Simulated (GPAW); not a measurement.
# X-ray absorption near the Pd L₃ edge of TiPd beside the emission into the same level

TiPd, cubic, space group Pm3̄m (No. 221), with a = 3.180 Å. The nearest neighbours of the Pd atom in question are eight Ti at 2.75 Å and six Pd at 3.18 Å. GPAW gave the spectrum, with LDA and dipole transitions into the empty bands. The core level stays filled, so the final states are those of the ground state. The lines are broadened by a Gaussian of 2.25 eV full width that widens to 3.5 eV at 25 eV.

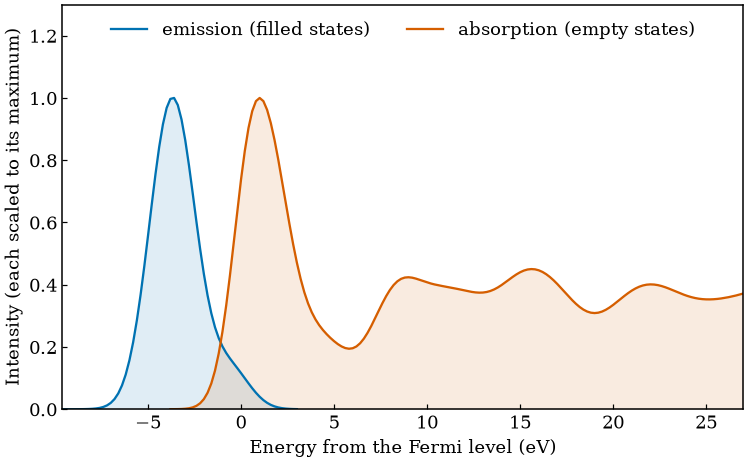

The emission is strongest 3.7 eV below the Fermi level, the absorption 1.0 eV above it. There is no gap on the mesh used, so the filled and empty parts meet. Both parts show the d and s character at the Pd atom: emission that of the filled bands, absorption that of the empty ones. Such bands belong to the neighbours as well. The L₂ edge, which follows at higher energy, isn't included. The missing core hole would change the absorption, in the first few eV most of all.

Values given without a source come from calculations.

What the underlying runs cost (GPAW, LDA, TiPd, 2 atoms, cutoff 430 eV), all on 4 MPI ranks of Intel Xeon Platinum 8375C at 2.90GHz (Ice Lake), shared host:

| run | k-mesh | spectrum's k-mesh | empty bands | wall time |
| --- | --- | --- | --- | --- |
| SCF | 8×8×8 | – | – | 7.5 s |
| core-level spectrum | 11×11×11 | 8×8×8 | 33 | 14 s |
